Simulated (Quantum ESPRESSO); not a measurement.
# PrIn: the choice of smearing, part 3 of 3

Two starts of PrIn are run at each rung of the smearing.

Quantum ESPRESSO 7.5; PBE; plane waves with SSSP 1.3 efficiency PBE potentials, no spin-orbit coupling (settings of the first rung).

So far, largest spin moment in the atom's sphere (μB): step 2 (rung 1, start ferro +) 2.24; step 10 (rung 5, start ferro +) 2.38; step 11 (rung 5, start antiferro q=(0,1/2,1/2) +-) 2.30; step 12 (rung 6, start ferro +) 2.36; step 13 (rung 6, start antiferro q=(0,1/2,1/2) +-) 2.29.

### 14. What a mistake does

As a test, an input with a fault in it is run.

Contents of pw.in:

```
&CONTROL
  calculation = 'scf'
  prefix = 'pwscf'
  outdir = './tmp'
  pseudo_dir = './pseudo'
  disk_io = 'nowf'
  tprnfor = .true.
  tstress = .true.
/
&SYSTEM
  ibrav = 0
  nat = 2
  ntyp = 2
  input_dft = 'pbe96x'
  ecutwfc = 50
  ecutrho = 400
  nbnd = 21
  occupations = 'smearing'
  smearing = 'fd'
  degauss = 0.00367493
  nspin = 2
  starting_magnetization(1) = 0.1538
  starting_magnetization(2) = 0
/
&ELECTRONS
  conv_thr = 4d-09
  electron_maxstep = 50
  mixing_beta = 0.3
/
ATOMIC_SPECIES
Pr    140.9077 Pr.paw.z_13.atompaw.wentzcovitch.v1.2.upf
In    114.8180 In.pbe-dn-rrkjus_psl.0.2.2.UPF
CELL_PARAMETERS angstrom
   3.8987302700    0.0000000000    0.0000000000
   0.0000000000    3.8987302700    0.0000000000
   0.0000000000    0.0000000000    3.8987302700
ATOMIC_POSITIONS crystal
Pr      0.5000000000    0.5000000000    0.5000000000
In      0.0000000000    0.0000000000    0.0000000000
K_POINTS automatic
8 8 8 0 0 0
```

Launch:

```console
> OMP_NUM_THREADS=1 mpirun -n 4 pw.x -nk 4 -in pw.in > pw.out
```

Output:

```text
[banner, memory and clock lines left out]
Program PWSCF v.7.5 starts

     file Pr.paw.z_13.atompaw.wentzcovitch.v1.2.upf: wavefunction(s)  6S 0P 5D 0D 0F renormalized
     file In.pbe-dn-rrkjus_psl.0.2.2.UPF: wavefunction(s)  5S renormalized

     IMPORTANT: XC functional enforced from input :
     Exchange-correlation= PBE96X
                           (   0   0   3   4   0   0   0)
     Any further DFT definition will be discarded
     Please, verify this is what you really want

     Message from routine setup:
     using ibrav=0 with symmetry is DISCOURAGED, use correct ibrav instead

     bravais-lattice index     =            0
     lattice parameter (alat)  =       7.3675  a.u.
     unit-cell volume          =     399.9136 (a.u.)^3
     number of atoms/cell      =            2
     number of atomic types    =            2
     number of electrons       =        26.00
     number of Kohn-Sham states=           21
     kinetic-energy cutoff     =      50.0000  Ry
     charge density cutoff     =     400.0000  Ry
     scf convergence threshold =      4.0E-09
     mixing beta               =       0.3000
     number of iterations used =            8  plain     mixing
     Exchange-correlation= PBE96X
                           (   0   0   3   4   0   0   0)

     [... lines left out ...]
     PseudoPot. # 1 for Pr read from file:
     Pr.paw.z_13.atompaw.wentzcovitch.v1.2.upf
     Pseudo is Projector augmented-wave + core cor, Zval = 13.0

     PseudoPot. # 2 for In read from file:
     In.pbe-dn-rrkjus_psl.0.2.2.UPF
     Pseudo is Ultrasoft + core correction, Zval = 13.0

     atomic species   valence    mass     pseudopotential
     Pr               13.00   140.90770     Pr( 1.00)
     In               13.00   114.81800     In( 1.00)

     Starting magnetic structure
     atomic species   magnetization
     Pr              0.154
     In              0.000

     48 Sym. Ops., with inversion, found

   Cartesian axes

     site n.     atom                  positions (alat units)
         1        Pr     tau(   1) = (   0.5000000   0.5000000   0.5000000  )
         2        In     tau(   2) = (   0.0000000   0.0000000   0.0000000  )

     number of k points=    35  Fermi-Dirac smearing, width (Ry)=  0.0037

     Dense  grid:    54171 G-vectors     FFT dimensions: (  48,  48,  48)

     Smooth grid:    19093 G-vectors     FFT dimensions: (  36,  36,  36)

     Generating pointlists ...
     new r_m :   0.3572 (alat units)  2.6319 (a.u.) for type    1
     new r_m :   0.3572 (alat units)  2.6319 (a.u.) for type    2

     Initial potential from superposition of free atoms

     starting charge      25.9889, renormalised to      26.0000
     Starting wfcs are   41 randomized atomic wfcs
     Checking if some PAW data can be deallocated...

     Self-consistent Calculation

     iteration #  1     ecut=    50.00 Ry     beta= 0.30
     Davidson diagonalization with overlap
     ethr =  1.00E-02,  avg # of iterations =  9.9

     total energy              =    -185.73827294 Ry
     estimated scf accuracy    <      23.43876728 Ry

     total magnetization       =     0.05 Bohr mag/cell
     absolute magnetization    =     0.07 Bohr mag/cell

     [... further iterations left out ...]

     iteration # 18     ecut=    50.00 Ry     beta= 0.30
     Davidson diagonalization with overlap
     ethr =  4.05E-11,  avg # of iterations =  6.2

     Magnetic moment per site  (integrated on atomic sphere of radius R)
     atom   1 (R=0.357)  charge= 10.0285  magn=  0.0000
     atom   2 (R=0.357)  charge= 11.7176  magn= -0.0000

     End of self-consistent calculation

     [... lines left out ...]
     the Fermi energy is    23.3056 ev

!    total energy              =    -191.27278586 Ry
     estimated scf accuracy    <          1.6E-09 Ry
     smearing contrib. (-TS)   =      -0.00135236 Ry
     internal energy E=F+TS    =    -191.27143350 Ry

     The total energy is F=E-TS. E is the sum of the following terms:
     one-electron contribution =     -44.49723125 Ry
     hartree contribution      =      34.37114201 Ry
     xc contribution           =      -0.51079516 Ry
     ewald contribution        =    -166.95697172 Ry
     one-center paw contrib.   =     -13.67757737 Ry

     total magnetization       =     0.00 Bohr mag/cell
     absolute magnetization    =     0.00 Bohr mag/cell

     convergence has been achieved in  18 iterations

     Forces acting on atoms (cartesian axes, Ry/au):

     atom    1 type  1   force =     0.00000000    0.00000000    0.00000000
     atom    2 type  2   force =     0.00000000    0.00000000    0.00000000

     Total force =     0.000000     Total SCF correction =     0.000000

     Computing stress (Cartesian axis) and pressure

          total   stress  (Ry/bohr**3)                   (kbar)     P=      500.62
   0.00340311   0.00000000   0.00000000          500.62        0.00        0.00
   0.00000000   0.00340311   0.00000000            0.00      500.62        0.00
   0.00000000   0.00000000   0.00340311            0.00        0.00      500.62
```

Wall time 75 s (4 MPI ranks of Intel Xeon Platinum 8375C at 2.90GHz (Ice Lake), shared host); peak memory 0.86 GiB.

The run converged, but its input is faulty, so its numbers are not to be trusted.

The fault in the input: a mistyped functional, which the program reads as gradient terms without local exchange and correlation.

### 15. The rungs together

Ladder, by row:

```tsv
rung	smearing (eV)	state from the first start	state from the second start	second less first (meV a seeded atom)	moment, first (μB)	moment, second (μB)	CPU time (s)
1	fermi-dirac 0.3	ferromagnetic	antiferromagnetic	8.93	2.235	2.247	1453
2	fermi-dirac 0.1	ferromagnetic	antiferromagnetic	-0.5997	2.342	2.293	1954
3	fermi-dirac 0.025	ferromagnetic	antiferromagnetic	-17.89	2.384	2.296	2385
4	gaussian 0.136	ferromagnetic	antiferromagnetic	1.827	2.369	2.296	2509
5	methfessel-paxton 0.2	ferromagnetic	antiferromagnetic	-11.29	2.376	2.298	2080
6	cold 0.2	ferromagnetic	antiferromagnetic	4.039	2.358	2.292	2895
```

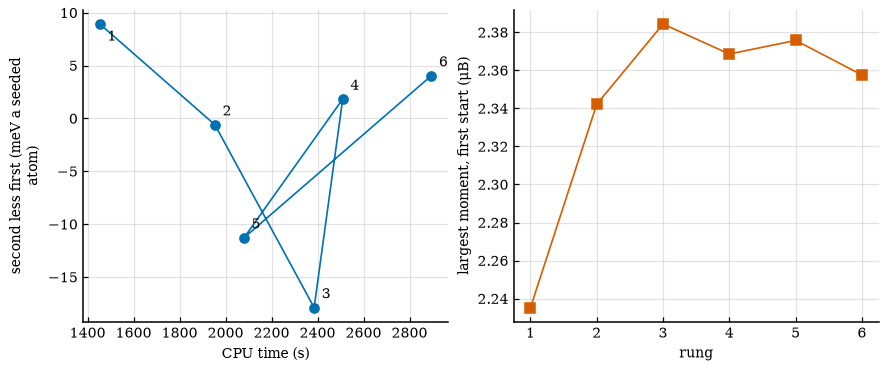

Result against cost, rungs numbered as in the table, and the moment by rung.

### 16. Outcome

```json
{
  "range of the largest moment, first start": "2.24 to 2.38 μB; second start 2.25 to 2.30 μB",
  "range of CPU time": "24 min to 48 min",
  "range of the energy difference": "-17.9 to 8.93 meV a seeded atom"
}
```

**Reading.** Between the smearings the moment of the first start moves by 0.15 μB and the difference by 27 meV; all share one mesh, which a narrow width needs finer. The sign of the difference changes along the ladder, so the order that comes out lowest hangs on the rung. Open 4f shells have many stationary orbital fillings, so the state need not be the lowest, and spin-only moments miss the orbital part. Without a U the 4f states are treated as itinerant, which they seldom are.

[Logs and program files are shortened in this print: banners, set-up blocks, solver, clock and traceback lines can be left out without a mark of their own.]

[Logs are printed without paths, hosts, clocks, repeated set-up lines and the standing remarks that a program may print on its own settings, such as how far it seeks lower states.]

[Hosts, paths, dates, database ids (printed as entryN), source tags and the programs' standing remarks are cut or masked in the printed files.]

[Where a cell is said to come from a database of computed structures, the database is the Materials Project.]
